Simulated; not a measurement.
## Run report: Sn₁₅SiO₃₂, geometry relaxation (part 1 of 3)

- system: Sn₁₅SiO₃₂ (defect cell, 48 atoms in the cell)
- method: DFT PBE, scalar-relativistic, plane waves, PAW, spin-polarised

The structure derives from a Materials Project entry.

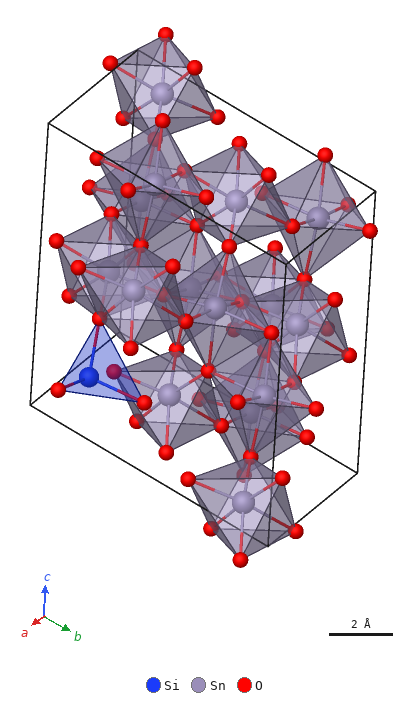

*The starting structure (polyhedral view of the cell of the calculation, seen slightly off an axis; polyhedra are completed across the faces of the cell). An atom can appear more than once, as a periodic image.*

**The input**
```yaml
crystal:
  lattice:
    - [-4.735146, 5.750912, 5.247114]
    - [4.735146, -5.750912, 5.247114]
    - [4.735146, 5.750912, -5.247114]
  atoms:
    - { symbol: Si, position: [0.7172865808, 0.1338505539, 0.0927830891], spin: 0.5 }
    - { symbol: Sn, position: [0.207724, 0.625, 0.082724] }
    - { symbol: Sn, position: [0.207724, 0.125, 0.582724] }
    - { symbol: Sn, position: [0.707724, 0.625, 0.582724] }
    - { symbol: Sn, position: [0.542276, 0.125, 0.417276] }
    - { symbol: Sn, position: [0.042276, 0.625, 0.417276] }
    - { symbol: Sn, position: [0.042276, 0.125, 0.917276] }
    - { symbol: Sn, position: [0.542276, 0.625, 0.917276] }
    - { symbol: Sn, position: [0.292276, 0.375, 0.417276] }
    - { symbol: Sn, position: [0.792276, 0.875, 0.417276] }
    - { symbol: Sn, position: [0.792276, 0.375, 0.917276] }
    - { symbol: Sn, position: [0.292276, 0.875, 0.917276] }
    - { symbol: Sn, position: [0.457724, 0.375, 0.082724] }
    - { symbol: Sn, position: [0.957724, 0.875, 0.082724] }
    - { symbol: Sn, position: [0.957724, 0.375, 0.582724] }
    - { symbol: Sn, position: [0.457724, 0.875, 0.582724] }
    - { symbol: O, position: [0.8431303443, 0.4083380077, 0.1720905331], spin: 0.5 }
    - { symbol: O, position: [0.342864, 0.904454, 0.168714] }
    - { symbol: O, position: [0.342864, 0.404454, 0.668714] }
    - { symbol: O, position: [0.842864, 0.904454, 0.668714] }
    - { symbol: O, position: [0.9027223173, 0.0757937656, 0.0664249498], spin: 0.5 }
    - { symbol: O, position: [0.407136, 0.575851, 0.061591] }
    - { symbol: O, position: [0.407136, 0.075851, 0.561591] }
    - { symbol: O, position: [0.907136, 0.575851, 0.561591] }
    - { symbol: O, position: [0.7366448662, 0.1682585701, 0.3228024591], spin: 0.5 }
    - { symbol: O, position: [0.23574, 0.674149, 0.331286] }
    - { symbol: O, position: [0.23574, 0.174149, 0.831286] }
    - { symbol: O, position: [0.73574, 0.674149, 0.831286] }
    - { symbol: O, position: [0.51426, 0.345546, 0.438409] }
    - { symbol: O, position: [0.01426, 0.845546, 0.438409] }
    - { symbol: O, position: [0.01426, 0.345546, 0.938409] }
    - { symbol: O, position: [0.5149219028, 0.8484623593, 0.9331593696], spin: 0.5 }
    - { symbol: O, position: [0.4823171324, 0.1531196999, 0.0611697825], spin: 0.5 }
    - { symbol: O, position: [0.98574, 0.654454, 0.061591] }
    - { symbol: O, position: [0.98574, 0.154454, 0.561591] }
    - { symbol: O, position: [0.48574, 0.654454, 0.561591] }
    - { symbol: O, position: [0.26426, 0.325851, 0.168714] }
    - { symbol: O, position: [0.76426, 0.825851, 0.168714] }
    - { symbol: O, position: [0.76426, 0.325851, 0.668714] }
    - { symbol: O, position: [0.26426, 0.825851, 0.668714] }
    - { symbol: O, position: [0.092864, 0.424149, 0.438409] }
    - { symbol: O, position: [0.592864, 0.924149, 0.438409] }
    - { symbol: O, position: [0.592864, 0.424149, 0.938409] }
    - { symbol: O, position: [0.092864, 0.924149, 0.938409] }
    - { symbol: O, position: [0.157136, 0.095546, 0.331286] }
    - { symbol: O, position: [0.657136, 0.595546, 0.331286] }
    - { symbol: O, position: [0.6592237817, 0.0906895778, 0.8323540724], spin: 0.5 }
    - { symbol: O, position: [0.157136, 0.595546, 0.831286] }
magnetization:
  spin_polarized: true
basis:
  ecutwfc: 420
  fft_grid_basis: typed
kpoints:
  mp_grid: { grid: [2, 2, 2] }
hamiltonian:
  xc: pbe
  pseudopotentials: { kind: paw }
scf:
  occupations: { method: gaussian, width: 0.05 }
output:
  forces: true
  stress: false
  eigenvalues: false
  bader: false
  write_density: false
  volumetric_format: npy
  populations: true
relax:
  adjacent_minimum: "off"
  max_steps: 30
  f_tol: 0.05
```

Hardware: 4 threads of Arm Neoverse N1, 98 GiB of memory available, shared host.

Run as:
```bash
dft run input.yaml --threads 4 --pin off --max-ram 10240MiB --backend cpu --events-out ev --progress --plain --runs-dir out
```

**What the program printed**
```
settings of this run that can trade accuracy for cost: output.eigenvalues: false. Do not mix this run's numbers with those of runs without the same settings; the input reference describes each key
Engine: dft, aarch64-unknown-linux-gnu
Pseudopotentials: kind: paw
Pseudopotential: Si, paw, valence charge 4, recommended cutoff 420 eV (normal), Si.paw
Pseudopotential: Sn, paw, valence charge 14, recommended cutoff 420 eV (normal), Sn.paw
Pseudopotential: O, paw, valence charge 6, recommended cutoff 420 eV (normal), O.paw
Functional definition: PBE
  parameter kappa = 0.804
  parameter beta = 0.06672455060314922
  exchange = pbe_x(kappa = kappa, mu = beta*pi^2/3)
  correlation = pbe_c(beta = beta)
Crystal: 48 atoms, lattice volume = 571.545 Å³
Basis set: ecut = 420 eV, 11169 PW (Γ), exchange–correlation on 128×128×128 points (8 copies of the dense FFT grid, shifted against one another)
Bands: 253, of which v1, the nominal top of the filled ones, is band 203 counted from 1 (202 counted from 0)
Symmetry: 1 space group operations
Space group: P1 (ITA 1), of the structure as read, at distance tolerance 8.3e-5 Å
Magnetic group: BNS 1.1 (UNI 1), of the structure as read, at distance tolerance 8.3e-5 Å
k-points: 8
Non-local potential: Si, projectors of the file, l = 0: 2, l = 1: 2, l = 2: 2
Non-local potential: Sn, projectors of the file, l = 0: 2, l = 1: 2, l = 2: 2, l = 3: 2
Non-local potential: O, projectors of the file, l = 0: 2, l = 1: 2, l = 2: 1
PAW form: soft (Blöchl's): semilocal exchange-correlation on the pseudo side does not see the compensation charge
PAW one-centre angular grid: Si, 110 points (default); XC on 64 Gauss nodes
PAW one-centre angular grid: Sn, 590 points (default); XC on 64 Gauss nodes
PAW one-centre angular grid: O, 110 points (default); XC on 64 Gauss nodes
Initial density: superposition of atomic densities (chi_scale 0.1, normalization cell, long waves kept (reshape's long-wave potential 0.20 eV rms))
Starting moments: Σ|m| = 3.5 μB on 7 of 48 sites
Initial wavefunctions: pseudopotential atomic-orbital guess
Functional: x = pbe(κ = 0.804, μ = 0.2195149727645171), c = pbe(β = 0.06672455060314922)
SCF iter   1: F=—  HF=-109163.079199 eV  |F-HF|=—  |Δ(HF+E_count)|=         —  Δρ=4.82e-2 (↑4.49e-2 ↓4.82e-2)  dr2=3.57e1  dr2_m=1.02e0  M=0.000 μB ∫|m|=0.744 μB  β_m=0.30  ethr=3.10e-3  ⟨swp⟩=5.0  Hψ=15035  notcnv=0  defer=344
preconditioner: auto → Resta (q_TF=auto, 2.577 Å⁻¹)  ε∞=3.5  [insulator: Δε(μ)=0.961 eV  Ē_g=19.914 eV  σ=0.050 eV  W_gap=1.00  n_scr=166 (ndim 8)  ℏωp=31.3 eV  f_vac=0.000  D(μ)=0.00/eV (n_scr^D=0)  ε∞_Penn≈3.5]
spin=Collinear: Resta preconditioning applied to the charge; magnetization (m = ρ↑ − ρ↓) channel mixes plain (no charge-response kernel on spin).
SCF iter   2: F=—  HF=-109156.855187 eV  |F-HF|=—  |Δ(HF+E_count)|=    6.22e0  Δρ=3.06e-2 (↑2.93e-2 ↓3.06e-2)  dr2=1.24e1  dr2_m=5.67e-1  M=0.000 μB ∫|m|=0.566 μB  β_m=0.30  ethr=3.10e-3  ⟨swp⟩=2.3  Hψ=5790  notcnv=0  defer=686
SCF iter   3: F=—  HF=-109154.361303 eV  |F-HF|=—  |Δ(HF+E_count)|=    2.49e0  Δρ=1.56e-2 (↑1.56e-2 ↓1.44e-2)  dr2=1.69e0  dr2_m=3.15e-1  M=0.000 μB ∫|m|=0.432 μB  β_m=0.30  ethr=3.04e-3  ⟨swp⟩=3.0  Hψ=6247  notcnv=0  defer=685
SCF iter   4: F=—  HF=-109154.189801 eV  |F-HF|=—  |Δ(HF+E_count)|=   1.72e-1  Δρ=6.51e-3 (↑6.51e-3 ↓5.95e-3)  dr2=9.07e-2  dr2_m=1.75e-1  M=0.000 μB ∫|m|=0.333 μB  β_m=0.30  ethr=4.16e-4  ⟨swp⟩=3.2  Hψ=7699  notcnv=0  defer=685
SCF iter   5: F=—  HF=-109154.245347 eV  |F-HF|=—  |Δ(HF+E_count)|=   5.55e-2  Δρ=4.60e-3 (↑4.52e-3 ↓4.60e-3)  dr2=3.90e-2  dr2_m=9.78e-2  M=0.000 μB ∫|m|=0.264 μB  β_m=0.30  ethr=2.23e-5  ⟨swp⟩=1.7  Hψ=3942  notcnv=0  defer=685
SCF iter   6: F=—  HF=-109154.292942 eV  |F-HF|=—  |Δ(HF+E_count)|=   4.76e-2  Δρ=3.40e-3 (↑3.17e-3 ↓3.40e-3)  dr2=3.67e-3  dr2_m=5.52e-2  M=0.000 μB ∫|m|=0.209 μB  β_m=0.30  ethr=9.61e-6  ⟨swp⟩=3.0  Hψ=6813  notcnv=0  defer=685
SCF iter   7: F=—  HF=-109154.306392 eV  |F-HF|=—  |Δ(HF+E_count)|=   1.34e-2  Δρ=2.47e-3 (↑2.47e-3 ↓2.46e-3)  dr2=1.07e-3  dr2_m=3.15e-2  M=0.000 μB ∫|m|=0.165 μB  β_m=0.30  ethr=9.05e-7  ⟨swp⟩=2.0  Hψ=5409  notcnv=0  defer=685
Mixer restart at iter 7: flushing history
spin-set hold released at iteration 7 (site moments contracting): the magnetisation degrees of freedom join the quasi-Newton model from the next iteration; the mixer history was flushed
SCF iter   8: F=—  HF=-109154.312612 eV  |F-HF|=—  |Δ(HF+E_count)|=   6.22e-3  Δρ=1.87e-3 (↑1.86e-3 ↓1.87e-3)  dr2=5.96e-4  dr2_m=1.81e-2  M=0.000 μB ∫|m|=0.131 μB  β_m=0.65  ethr=2.63e-7  ⟨swp⟩=2.0  Hψ=5296  notcnv=0  defer=685
SCF iter   9: F=—  HF=-109154.321217 eV  |F-HF|=—  |Δ(HF+E_count)|=   8.61e-3  Δρ=1.40e-4 (↑1.40e-4 ↓9.37e-5)  dr2=4.99e-5  dr2_m=5.92e-5  M=0.000 μB ∫|m|=0.016 μB  β_m=0.72  ethr=1.47e-7  ⟨swp⟩=3.2  Hψ=8237  notcnv=0  defer=685
SCF iter  10: F=—  HF=-109154.321309 eV  |F-HF|=—  |Δ(HF+E_count)|=   9.19e-5  Δρ=6.71e-5 (↑3.79e-5 ↓6.71e-5)  dr2=3.20e-5  dr2_m=7.38e-6  M=0.000 μB ∫|m|=0.006 μB  β_m=0.71  ethr=1.23e-8  ⟨swp⟩=4.0  Hψ=10443  notcnv=0
SCF iter  11: F=—  HF=-109154.321318 eV  |F-HF|=—  |Δ(HF+E_count)|=   8.55e-6  Δρ=2.56e-5 (↑2.56e-5 ↓1.47e-5)  dr2=4.88e-6  dr2_m=1.06e-6  M=0.000 μB ∫|m|=0.002 μB  β_m=0.72  ethr=7.89e-9  ⟨swp⟩=3.2  Hψ=9152  notcnv=0
SCF iter  12: F=-109154.321321 eV  HF=-109154.321321 eV  |F-HF|=1.36e-7  |Δ(HF+E_count)|=   2.87e-6  Δρ=7.73e-6 (↑6.80e-6 ↓7.73e-6)  dr2=8.05e-7  dr2_m=4.50e-8  M=0.000 μB ∫|m|=0.001 μB  ethr=1.20e-9  ⟨swp⟩=2.9  Hψ=7836  notcnv=0
WARN: the starting moments were not kept: the SCF closed with an absolute magnetisation of 5.0e-4 μB, where they sum to 3.5 μB in size (7 sites). That is at most 0.1 of that sum. Measured as dr2_m measures the in/out step, that magnetisation stands 1.7e-8 eV from none, at or under the dr2_threshold of 6.3e-5 eV: it is no larger than a step whose dr2_m would equal this threshold. The system may hold no moment; this SCF shows only that its start led to no more than that. To try another start: raise the starting moments (crystal.atoms[].spin, magnetization.per_species, magnetization.initial_magnetization, or on a non-collinear deck that types none of these the spinor_matrix: blocks that start its atoms; where the total moment is fixed, keep their sum and leave initial_magnetization as it is; typed ones take the place of any that the run laid by itself, positive ones on a crystal's lanthanoids without a Hubbard term where scf.initial_density.shell_occupations: [] is typed) or, if the notice of its spin-set hold's release reads "site moments contracting" or "site moments show no strong build", lengthen the hold (scf.mixing.spin_hold: { on: { confirm: 4 } }). Each may lead to a state that holds a moment. A second SCF, from the converged charge density, with the starting moments and any scf.initial_density.shell_occupations laid on it anew, would have followed, and was not run: the deck does not ask for one (magnetization.retry_lost_moments is false, the default). To let it run, set magnetization.retry_lost_moments: true and run the deck again, where that key's refused combinations let it; where memory then withholds it, that run's warning says so.
SCF 1 converged in 12 iterations: F = -109154.321321 eV  dr2 = 8.05e-7
  greatest PAW one-centre occupation: 0.996 electrons in one spin orbital (limit 2), on the Sn atom at site 5 (counted from 0), in its partial waves of l = 2
relax step   1: F+E_penalty+E_count = -109154.32132066 eV  Δ(F+E_penalty+E_count) = +0.000e0 eV  max|allowed force component| = 2.553e0 eV/Å  Δτ_max = 0.0000 Å  (12 SCF iters, dr2 threshold 6.25e-5 eV, accepted)
Initial density: handed on by an earlier stage of this run
Starting moments: Σ|m| = 3.5 μB on 7 of 48 sites; this step starts from the density that it was given
Initial wavefunctions: those handed on with the density
iter 1 solved again at ethr=1.17e-4 eV; its pass at ethr=3.10e-3 eV (dr2=4.74e-1 eV) is discarded
SCF iter   1: F=—  HF=-109155.831528 eV  |F-HF|=—  |Δ(HF+E_count)|=         —  Δρ=7.60e-3 (↑6.84e-3 ↓7.60e-3)  dr2=4.89e-1  dr2_m=6.43e-2  M=0.000 μB ∫|m|=0.104 μB  β_m=0.30  ethr=1.17e-4  ⟨swp⟩=1.1  Hψ=14021  notcnv=0  defer=686
preconditioner: auto → Resta (q_TF=auto, 2.577 Å⁻¹)  ε∞=3.6  [insulator: Δε(μ)=1.241 eV  Ē_g=19.399 eV  σ=0.050 eV  W_gap=1.00  n_scr=166 (ndim 8)  ℏωp=31.3 eV  f_vac=0.025  D(μ)=0.00/eV (n_scr^D=0)  ε∞_Penn≈3.6]
spin=Collinear: Resta preconditioning applied to the charge; magnetization (m = ρ↑ − ρ↓) channel mixes plain (no charge-response kernel on spin).
SCF iter   2: F=—  HF=-109155.775519 eV  |F-HF|=—  |Δ(HF+E_count)|=   5.60e-2  Δρ=5.04e-3 (↑4.62e-3 ↓5.04e-3)  dr2=1.74e-1  dr2_m=3.49e-2  M=0.000 μB ∫|m|=0.080 μB  β_m=0.52  ethr=1.17e-4  ⟨swp⟩=2.0  Hψ=4121  notcnv=0  defer=686
SCF iter   3: F=—  HF=-109155.770914 eV  |F-HF|=—  |Δ(HF+E_count)|=   4.61e-3  Δρ=1.29e-3 (↑1.29e-3 ↓1.28e-3)  dr2=1.24e-2  dr2_m=3.35e-3  M=0.000 μB ∫|m|=0.026 μB  β_m=0.57  ethr=4.29e-5  ⟨swp⟩=2.0  Hψ=6670  notcnv=0  defer=686
SCF iter   4: F=—  HF=-109155.773150 eV  |F-HF|=—  |Δ(HF+E_count)|=   2.24e-3  Δρ=3.72e-4 (↑3.72e-4 ↓2.96e-4)  dr2=1.96e-3  dr2_m=2.23e-4  M=0.000 μB ∫|m|=0.008 μB  β_m=0.71  ethr=3.05e-6  ⟨swp⟩=2.1  Hψ=5789  notcnv=0  defer=686
SCF iter   5: F=—  HF=-109155.773324 eV  |F-HF|=—  |Δ(HF+E_count)|=   1.74e-4  Δρ=1.25e-4 (↑1.25e-4 ↓1.23e-4)  dr2=3.08e-4  dr2_m=7.36e-7  M=0.000 μB ∫|m|=0.001 μB  β_m=0.67  ethr=4.82e-7  ⟨swp⟩=2.0  Hψ=5396  notcnv=0  defer=686
iter 6 did not close the SCF: its close was put off for a magnetic moment that had not settled (scf_convergence_deferred on its scf_iter line)
SCF iter   6: F=-109155.773293 eV  HF=-109155.773302 eV  |F-HF|=8.75e-6  |Δ(HF+E_count)|=   2.23e-5  Δρ=5.35e-5 (↑5.35e-5 ↓5.33e-5)  dr2=4.86e-5  dr2_m=8.46e-7  M=0.000 μB ∫|m|=0.001 μB  β_m=0.68  ethr=2.46e-8  ⟨swp⟩=2.0  Hψ=12474  notcnv=0
SCF iter   7: F=-109155.773314 eV  HF=-109155.773310 eV  |F-HF|=3.27e-6  |Δ(HF+E_count)|=   8.64e-6  Δρ=1.61e-5 (↑1.59e-5 ↓1.61e-5)  dr2=4.55e-6  dr2_m=1.90e-7  M=0.000 μB ∫|m|=0.000 μB  ethr=1.20e-8  ⟨swp⟩=1.8  Hψ=9035  notcnv=0
the starting moments were not kept: the SCF closed with an absolute magnetisation of 2.4e-4 μB, where they sum to 3.5 μB in size (7 sites). That is at most 0.1 of that sum. Measured as dr2_m measures the in/out step, that magnetisation stands 5.3e-9 eV from none, at or under the dr2_threshold of 1.0e-4 eV: it is no larger than a step whose dr2_m would equal this threshold.
SCF 2 converged in 7 iterations: F = -109155.773314 eV  dr2 = 4.55e-6
  greatest PAW one-centre occupation: 0.996 electrons in one spin orbital (limit 2), on the Sn atom at site 3 (counted from 0), in its partial waves of l = 2
relax step   2: F+E_penalty+E_count = -109155.77331370 eV  Δ(F+E_penalty+E_count) = -1.452e0 eV  max|allowed force component| = 1.410e0 eV/Å  Δτ_max = 0.1681 Å  (7 SCF iters, dr2 threshold 1.00e-4 eV, accepted)
```

Run time: the run behind this (48 atoms in its input) needed 7.1 min (wall time) on 4 threads of Arm Neoverse N1. The machine was shared, so the time is rough. The program was a development build.
